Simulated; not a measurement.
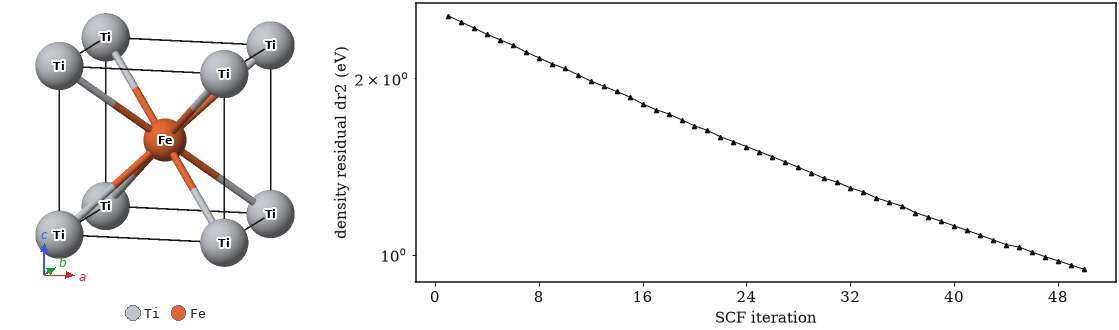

Beside the plot: the structure in its conventional cell.

The plot shows the SCF iterations of a calculation: density residual dr2.

TiFe (2 atoms in the cell), run with an electronic-structure code.

```
crystal:
  lattice:
    - [2.954432228, 0.0, 0.0]
    - [0.0, 2.954432228, 0.0]
    - [0.0, 0.0, 2.954432228]
  atoms:
    - { symbol: Ti, position: [0.0, 0.0, 0.0] }
    - { symbol: Fe, position: [0.5, 0.5, 0.5], spin: 0.11 }
basis:
  ecutwfc: 420
kpoints:
  mp_grid: { grid: [14, 14, 14] }
hamiltonian:
  xc: pbe
scf:
  occupations: { method: gaussian, width: 0.1 }
  mixing: { algorithm: anderson, beta: 0.005, ndim: 1 }
  max_iter: 50
output:
  forces: true
  eigenvalues: true
  stress: true
magnetization:
  spin_polarized: true
```

Command:
```bash
dft run input.yaml --threads 1 --pin off --max-ram 2560MiB --backend cpu --events-out ev --progress --plain --runs-dir out
```

Q: Was self-consistency reached?

A: Not converged after 50 iterations. The residual only creeps down, by about 2 % a step, and is still near 0.9 when the run stops.

Q: What lies behind the failure?

A: The input holds a fault, mixing far too weak: scf.mixing set to {"algorithm": "anderson", "beta": 0.005, "ndim": 1}.

The run behind this (2 atoms in its input) lasted 24 s of wall time on one thread of Arm Neoverse V2, with a peak memory of 0.34 GiB. The host was shared with other jobs. The program was a development build.
